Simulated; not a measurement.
# Run report: In23P24 (charge −1), single-point calculation (part 1 of 2)

System: In23P24 (defect cell, 47 atoms in the cell, total charge −1).
Method: DFT PBE, scalar-relativistic, plane waves, PAW, spin-polarised.

The structure derives from a Materials Project entry.

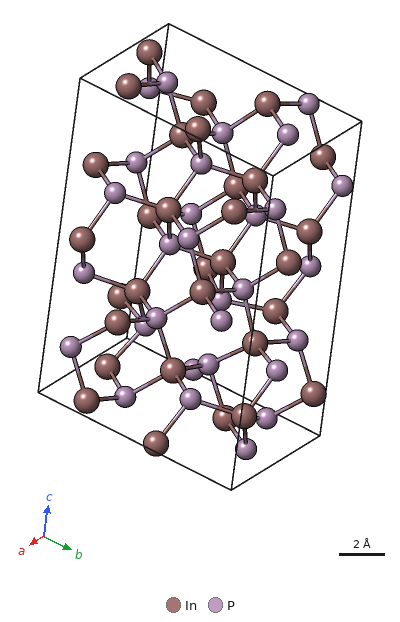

Figure 1. The structure (ball-and-stick view of the cell of the calculation, seen slightly off an axis). An atom can appear more than once, as a periodic image. Near neighbours in the periodic cell (some may lie outside the picture): In has 4 P at 2.55 to 2.60 Å; P has 3 In at 2.55 to 2.58 Å; P has 4 In at 2.55 to 2.60 Å.

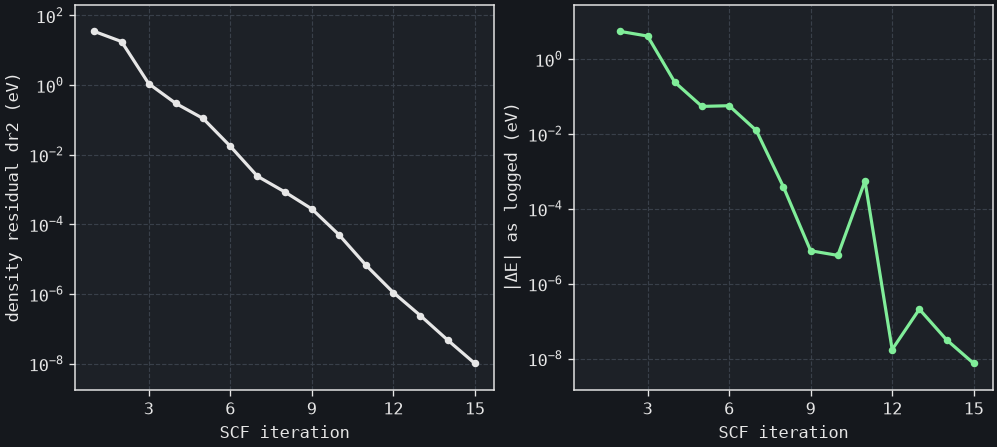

Figure 2. Convergence of the self-consistent field: density residual dr2 and size of the energy change against the SCF iteration. The residual falls at every step.

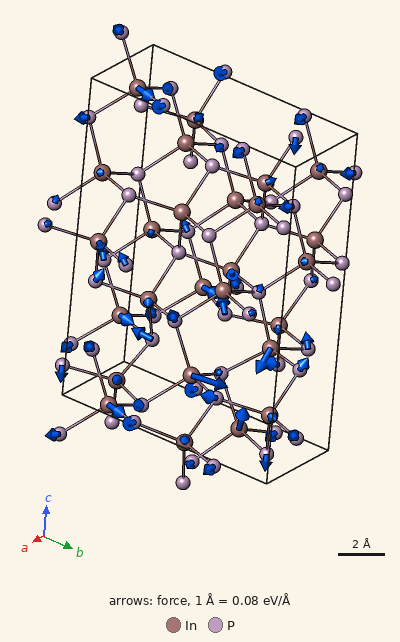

Figure 3. Forces on the atoms as blue arrows (ball-and-stick view of the cell of the calculation, seen slightly off an axis; bonded neighbours outside the cell are drawn too). The largest act on In13 (0.14 eV/Å); In14, In23 (0.11 eV/Å); In22 (0.10 eV/Å); In15 (0.09 eV/Å), among others. Atoms are counted from 1 in the order of the input and aren't labelled in the picture. 

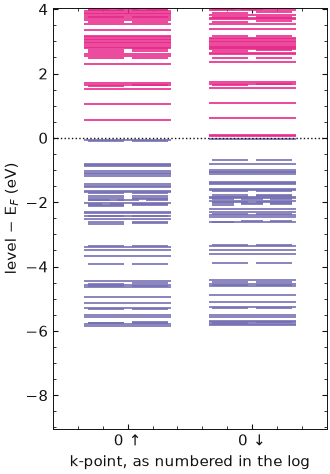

Figure 4. Kohn–Sham levels near the Fermi level (dotted) at the few k-points that the log prints; levels within 0.02 eV of each other stand side by side. Among these points the highest filled and lowest empty levels are 0.09 eV apart, which is the gap on the mesh.

The input that produced these results follows, with the program's output.

The input
```yaml
crystal:
  lattice:
    - [-6.252166, 3.60969, 6.83999]
    - [6.252166, -3.60969, 6.83999]
    - [6.252166, 10.829069, -6.83999]
  atoms:
    - { symbol: In, position: [0.7521847859, 0.9166152713, 0.1668399037] }
    - { symbol: In, position: [0.5736809861, 0.2472167408, 0.3253970993] }
    - { symbol: In, position: [0.0877172049, 0.7385221027, 0.3300617644] }
    - { symbol: In, position: [0.9161697056, 0.0820001077, 0.4974736818] }
    - { symbol: In, position: [0.4083722122, 0.5784955835, 0.491496754] }
    - { symbol: In, position: [0.2499143203, 0.9155643286, 0.6666842006] }
    - { symbol: In, position: [0.7500091051, 0.4155479779, 0.6668240011] }
    - { symbol: In, position: [0.5854515496, 0.7513620309, 0.8360513025] }
    - { symbol: In, position: [0.0837681666, 0.2537837404, 0.8421029892] }
    - { symbol: In, position: [0.9242277263, 0.575167409, 0.0033489238] }
    - { symbol: In, position: [0.4149732747, 0.0884667782, 0.0081592129] }
    - { symbol: In, position: [0.1737878416, 0.0111614684, 0.1666757131] }
    - { symbol: In, position: [0.6541625386, 0.5041324038, 0.1666812742] }
    - { symbol: In, position: [0.4933265547, 0.8208060587, 0.3238931352] }
    - { symbol: In, position: [0.0072639932, 0.3432987129, 0.3309466668] }
    - { symbol: In, position: [0.8300382942, 0.665711643, 0.497750924] }
    - { symbol: In, position: [0.3319585364, 0.1659692448, 0.4981000877] }
    - { symbol: In, position: [0.1663966299, 0.5007641717, 0.6671687991] }
    - { symbol: In, position: [0.6659909534, 0.0004231452, 0.6662761089] }
    - { symbol: In, position: [0.4990025572, 0.3346104737, 0.8357638233] }
    - { symbol: In, position: [0.0006398378, 0.8345328093, 0.8353679781] }
    - { symbol: In, position: [0.8429893398, 0.1790682016, 0.0024844548] }
    - { symbol: In, position: [0.3362980041, 0.6636107552, 0.0096035554] }
    - { symbol: P, position: [0.4123616756, 0.5762738108, 0.1667555234], spin: 0.11 }
    - { symbol: P, position: [0.938039451, 0.1045010199, 0.1666969359] }
    - { symbol: P, position: [0.7711296209, 0.4347856501, 0.331795082] }
    - { symbol: P, position: [0.2696619337, 0.9359161826, 0.3303555378] }
    - { symbol: P, position: [0.102746717, 0.2721513504, 0.4973675302] }
    - { symbol: P, position: [0.601532265, 0.770133762, 0.4984171927] }
    - { symbol: P, position: [0.437172889, 0.1051131077, 0.6668357637] }
    - { symbol: P, position: [0.9370437244, 0.604955504, 0.666599068] }
    - { symbol: P, position: [0.7721911562, 0.9415988914, 0.8360782598] }
    - { symbol: P, position: [0.2699845457, 0.4385560281, 0.8350859435] }
    - { symbol: P, position: [0.1060036655, 0.7720818132, 0.0030875216] }
    - { symbol: P, position: [0.6059676143, 0.2695596543, 0.0016821212] }
    - { symbol: P, position: [0.3418195871, 0.2177360364, 0.1667493164], spin: 0.15 }
    - { symbol: P, position: [0.8521564083, 0.6857144171, 0.1667146962], spin: 0.05 }
    - { symbol: P, position: [0.6819209059, 0.0192712449, 0.3314938689], spin: 0.07 }
    - { symbol: P, position: [0.1956638473, 0.5089243461, 0.3128594936], spin: 0.13 }
    - { symbol: P, position: [0.0209586485, 0.8516030785, 0.4969325756] }
    - { symbol: P, position: [0.5209800363, 0.3542719717, 0.4988351229] }
    - { symbol: P, position: [0.3555068914, 0.6863812921, 0.6653047077] }
    - { symbol: P, position: [0.8570646696, 0.1878190083, 0.6682510094] }
    - { symbol: P, position: [0.6906231684, 0.5214135878, 0.8365139852] }
    - { symbol: P, position: [0.188859376, 0.0220862381, 0.834688447] }
    - { symbol: P, position: [0.0496140493, 0.362664099, 0.0205027831], spin: 0.13 }
    - { symbol: P, position: [0.5173776585, 0.8545077174, 0.0021104709], spin: 0.07 }
magnetization:
  spin_polarized: true
total_charge: -1
basis:
  ecutwfc: 420
  fft_grid_basis: typed
kpoints:
  mp_grid: { grid: [1, 1, 1] }
hamiltonian:
  xc: pbe
  pseudopotentials: { kind: paw }
scf:
  occupations: { method: gaussian, width: 0.05 }
output:
  forces: true
  stress: false
  eigenvalues: true
  bader: true
  write_density: true
  volumetric_format: npy
  populations: true
```

Run as:
```bash
dft run input.yaml --threads 8 --pin off --max-ram 16384MiB --backend cpu --events-out ev --progress --plain --runs-dir out
```

Log
```
Engine: dft, x86_64-unknown-linux-gnu
Pseudopotentials: kind: paw
Pseudopotential: In, paw, valence charge 13, recommended cutoff 420 eV (normal), In.paw
Pseudopotential: P, paw, valence charge 5, recommended cutoff 420 eV (normal), P.paw
Functional definition: PBE
  parameter kappa = 0.804
  parameter beta = 0.06672455060314922
  exchange = pbe_x(kappa = kappa, mu = beta*pi^2/3)
  correlation = pbe_c(beta = beta)
Crystal: 47 atoms, lattice volume = 1234.940 Å³
Basis set: ecut = 420 eV, 24159 PW (Γ), exchange–correlation on 144×144×192 points (8 copies of the dense FFT grid, shifted against one another)
Bands: 258, of which v1, the nominal top of the filled ones, is band 210 counted from 1 (209 counted from 0)
Symmetry: 1 space group operations
Space group: P1 (ITA 1), of the structure as read, at distance tolerance 1.1e-4 Å
Magnetic group: BNS 1.1 (UNI 1), of the structure as read, at distance tolerance 1.1e-4 Å
k-points: 1
Non-local potential: In, projectors of the file, l = 0: 2, l = 1: 2, l = 2: 2, l = 3: 2
Non-local potential: P, projectors of the file, l = 0: 2, l = 1: 2, l = 2: 2
PAW form: soft (Blöchl's): semilocal exchange-correlation on the pseudo side does not see the compensation charge
PAW one-centre angular grid: In, 590 points (default); XC on 64 Gauss nodes
PAW one-centre angular grid: P, 110 points (default); XC on 64 Gauss nodes
Initial density: superposition of atomic densities (chi_scale 0.1, normalization cell)
Starting moments: Σ|m| = 0.71 μB on 7 of 47 sites
Initial wavefunctions: pseudopotential atomic-orbital guess
Functional: x = pbe(κ = 0.804, μ = 0.2195149727645171), c = pbe(β = 0.06672455060314922)
SCF iter   1: F=—  HF=-146897.115261 eV  |F-HF|=—  |Δ(HF+E_count)|=         —  Δρ=1.94e-2 (↑1.94e-2 ↓1.91e-2)  dr2=3.48e1  dr2_m=4.81e-3  M=0.924 μB ∫|m|=0.965 μB  β_m=0.30  ethr=3.10e-3  ⟨swp⟩=6.0  Hψ=1922  notcnv=0  defer=50
preconditioner: auto → Kerker (q_TF=auto, 2.279 Å⁻¹)  [metal: Δε(μ)=0.036 eV  Ē_g=12.412 eV  σ=0.050 eV  W_gap=0.39  n_scr=260 (ndim 8)  ℏωp=21.7 eV  f_vac=0.000  D(μ)=39.99/eV (n_scr^D=300)]
spin=Collinear: Kerker preconditioning applied to the charge; magnetization (m = ρ↑ − ρ↓) channel mixes plain (no charge-response kernel on spin).
SCF iter   2: F=—  HF=-146891.624021 eV  |F-HF|=—  |Δ(HF+E_count)|=    5.49e0  Δρ=1.44e-2 (↑1.44e-2 ↓1.41e-2)  dr2=1.78e1  dr2_m=3.44e-3  M=1.024 μB ∫|m|=1.069 μB  β_m=0.30  ethr=3.10e-3  ⟨swp⟩=2.0  Hψ=608  notcnv=0  defer=80
spin-set hold released at iteration 2 (site moments show no strong build): the magnetisation degrees of freedom join the quasi-Newton model from the next iteration; the mixer history was kept
SCF iter   3: F=—  HF=-146887.492059 eV  |F-HF|=—  |Δ(HF+E_count)|=    4.13e0  Δρ=5.03e-3 (↑5.03e-3 ↓4.94e-3)  dr2=1.10e0  dr2_m=2.33e-3  M=1.093 μB ∫|m|=1.144 μB  β_m=0.30  ethr=3.10e-3  ⟨swp⟩=3.0  Hψ=836  notcnv=0  defer=80
SCF iter   4: F=—  HF=-146887.250458 eV  |F-HF|=—  |Δ(HF+E_count)|=   2.42e-1  Δρ=1.75e-3 (↑1.75e-3 ↓1.71e-3)  dr2=2.97e-1  dr2_m=4.12e-3  M=0.972 μB ∫|m|=1.013 μB  β_m=0.62  ethr=2.61e-4  ⟨swp⟩=2.0  Hψ=1030  notcnv=0  defer=80
SCF iter   5: F=—  HF=-146887.304952 eV  |F-HF|=—  |Δ(HF+E_count)|=   5.45e-2  Δρ=9.78e-4 (↑9.42e-4 ↓9.78e-4)  dr2=1.10e-1  dr2_m=2.31e-3  M=1.161 μB ∫|m|=1.215 μB  β_m=0.81  ethr=7.06e-5  ⟨swp⟩=2.0  Hψ=447  notcnv=0  defer=80
SCF iter   6: F=—  HF=-146887.361825 eV  |F-HF|=—  |Δ(HF+E_count)|=   5.69e-2  Δρ=4.81e-4 (↑4.71e-4 ↓4.81e-4)  dr2=1.76e-2  dr2_m=1.66e-3  M=1.636 μB ∫|m|=1.740 μB  β_m=0.91  ethr=2.62e-5  ⟨swp⟩=2.0  Hψ=640  notcnv=0  defer=80
SCF iter   7: F=—  HF=-146887.374241 eV  |F-HF|=—  |Δ(HF+E_count)|=   1.24e-2  Δρ=1.82e-4 (↑1.17e-4 ↓1.82e-4)  dr2=2.41e-3  dr2_m=1.34e-4  M=1.932 μB ∫|m|=2.116 μB  β_m=0.95  ethr=4.18e-6  ⟨swp⟩=2.5  Hψ=648  notcnv=0  defer=80
SCF iter   8: F=—  HF=-146887.374624 eV  |F-HF|=—  |Δ(HF+E_count)|=   3.83e-4  Δρ=5.13e-5 (↑5.13e-5 ↓5.02e-5)  dr2=8.60e-4  dr2_m=4.52e-6  M=1.954 μB ∫|m|=2.153 μB  β_m=0.98  ethr=5.73e-7  ⟨swp⟩=2.5  Hψ=642  notcnv=0  defer=80
SCF iter   9: F=—  HF=-146887.374617 eV  |F-HF|=—  |Δ(HF+E_count)|=   7.57e-6  Δρ=2.69e-5 (↑2.69e-5 ↓2.52e-5)  dr2=2.78e-4  dr2_m=2.15e-6  M=1.957 μB ∫|m|=2.160 μB  β_m=0.99  ethr=2.05e-7  ⟨swp⟩=2.0  Hψ=585  notcnv=0  defer=80
SCF iter  10: F=—  HF=-146887.374622 eV  |F-HF|=—  |Δ(HF+E_count)|=   5.70e-6  Δρ=2.50e-5 (↑1.21e-5 ↓2.50e-5)  dr2=5.03e-5  dr2_m=2.28e-6  M=1.957 μB ∫|m|=2.159 μB  β_m=0.99  ethr=6.63e-8  ⟨swp⟩=2.0  Hψ=584  notcnv=0  defer=80
SCF iter  11: F=—  HF=-146887.375176 eV  |F-HF|=—  |Δ(HF+E_count)|=   5.54e-4  Δρ=6.21e-6 (↑6.21e-6 ↓6.16e-6)  dr2=6.64e-6  dr2_m=5.73e-8  M=1.954 μB ∫|m|=2.154 μB  β_m=1.00  ethr=1.20e-8  ⟨swp⟩=2.0  Hψ=690  notcnv=0  defer=80
SCF iter  12: F=—  HF=-146887.375176 eV  |F-HF|=—  |Δ(HF+E_count)|=   1.74e-8  Δρ=2.61e-6 (↑2.46e-6 ↓2.61e-6)  dr2=1.10e-6  dr2_m=8.28e-9  M=1.955 μB ∫|m|=2.154 μB  β_m=1.00  ethr=1.58e-9  ⟨swp⟩=2.0  Hψ=630  notcnv=0  defer=80
SCF iter  13: F=—  HF=-146887.375176 eV  |F-HF|=—  |Δ(HF+E_count)|=   2.08e-7  Δρ=1.48e-6 (↑1.08e-6 ↓1.48e-6)  dr2=2.38e-7  dr2_m=6.71e-9  M=1.954 μB ∫|m|=2.153 μB  β_m=1.00  ethr=2.62e-10  ⟨swp⟩=2.0  Hψ=635  notcnv=0  defer=80
SCF iter  14: F=—  HF=-146887.375176 eV  |F-HF|=—  |Δ(HF+E_count)|=   3.17e-8  Δρ=4.74e-7 (↑4.74e-7 ↓4.69e-7)  dr2=4.74e-8  dr2_m=4.74e-10  M=1.954 μB ∫|m|=2.154 μB  β_m=1.00  ethr=2.38e-11  ⟨swp⟩=16.0  Hψ=3243  notcnv=0
SCF iter  15: F=-146887.375176 eV  HF=-146887.375176 eV  |F-HF|=3.67e-9  |Δ(HF+E_count)|=   7.39e-9  Δρ=2.64e-7 (↑1.91e-7 ↓2.64e-7)  dr2=1.01e-8  dr2_m=1.27e-10  M=1.955 μB ∫|m|=2.154 μB  ethr=1.13e-11  ⟨swp⟩=3.5  Hψ=1187  notcnv=0
SCF 1 converged in 15 iterations: F = -146887.375176 eV  dr2 = 1.01e-8
  greatest PAW one-centre occupation: 0.982 electrons in one spin orbital (limit 2), on the In atom at site 13 (counted from 0), in its partial waves of l = 2
SCF converged after 15 iterations
Magnetization: 1.9545 μB (210.9773 up, 209.0227 down)
Absolute magnetization: 2.1552 μB (∫|ρ↑−ρ↓|, with the PAW one-centre terms)
Spin contamination: 0.0052 ħ² per cell (⟨S²⟩ above its minimum at these occupations)
Per-site moments (μB) at R_I (Å): [(0.0023801065549773127, 1.0521860591729009), (0.004698722519767394, 1.0567982497345982), (0.004806928583392819, 1.0512658054409951), (0.0020179719891890483, 1.058723866239298), (0.003815497327788101, 1.056514306750245), (0.0010261719153225478, 1.0549306663586275), (0.0010262683036895979, 1.0548555520348535), (0.002004544837715284, 1.0587001975940988), (0.003825074891129635, 1.0553472003996587), (0.004796737343851841, 1.0520873370573987), (0.004686934486423066, 1.0564697628404032), (0.0019219483006683144, 1.0592162988028924), (0.0027645126500300712, 1.0504381283260928), (0.0031474331430091486, 1.0582360947595397), (0.002012158870335089, 1.0562308917864662), (0.0004057211619385396, 1.052089488816292), (0.001197107292587142, 1.056733173639495), (0.0011337992458829859, 1.0536680068720217), (0.0011371405099773997, 1.0536565342791275), (0.000406221956842565, 1.051853870091649), (0.001197504892937718, 1.0568849028718863), (0.002017847292744414, 1.0564998821643607), (0.003137156507700509, 1.0581476270793309), (0.06302948399960676, 1.0504381283260928), (0.03976446983498051, 1.054928016578484), (0.0358138920370629, 1.0570386111182526), (0.03950789376707283, 1.0591547366134977), (0.03442323066896364, 1.056733173639495), (0.02973765563971849, 1.052089488816292), (0.023523241795483065, 1.0536565342791275), (0.023530102758074226, 1.0536680068720217), (0.03449833256219944, 1.0568849028718863), (0.0296453414282604, 1.051853870091649), (0.039572108988821145, 1.0593203407758065), (0.03576861134679037, 1.0569966431522688), (0.1621851096422016, 1.0564697628404032), (0.04093088502269531, 1.0521860591729009), (0.05737633391972604, 1.0610061569712281), (0.13139621238743884, 1.0512658054409951), (0.03869071959793704, 1.058723866239298), (0.031405979551628965, 1.0580556605091649), (0.046839278842455145, 1.0549306663586275), (0.04690743725821505, 1.0548555520348535), (0.03874569404043745, 1.0587001975940988), (0.03143117405128027, 1.0580765763002362), (0.13195567529355268, 1.0520873370573987), (0.05743869143433687, 1.060923640106715)]
Free energy (F): -146887.375176 eV
Harris-Foulkes:  -146887.375176 eV  (|F-HF|=3.67e-9)
Internal energy: -146887.359543 eV  (E = F + TS)
E sigma→0 (E₀):  -146887.367359 eV
Entropy (-TS):   -0.015634 eV (-0.333 meV/atom)
Fermi energy:    6.624540 eV
--- Per-component energies (eV) ---
  E_band       = -1402.285159
  E_kinetic    = 7259.424058
  E_local      = -33203.451854  (includes V_loc(G=0)·N_el)
  E_nonlocal   = 9265.704799
  E_hartree    = 13097.363868
  E_xc         = -6415.727023
  E_vxc        = -3727.511530  (∫ρ·V_xc dr)
  E_paw        = -109248.743774  (= ΣΔE_a)
  E_vpaw       = -7191.176359  (= ΣTr[D̂ρ^β])
  E_aug_tail   = 0.000666  (compensation charges beyond the density's cutoff)
  E_ewald      = -27641.930283
  E_smearing   = -0.015634  (= −TS)
  E_closure    = -0.000000  (closes the sum)
  E_deformation_potential = -12.442921  (in the stress; not in F)
  Σ components = -146887.375176   (vs F -146887.375176, Δ=0.00e0)
```

The run behind this (47 atoms in its input) needed 56 s of wall time on 8 threads of Intel Xeon 6975P-C (Granite Rapids), with a peak memory of 2.2 GiB. The host was shared, and the program was a development build.
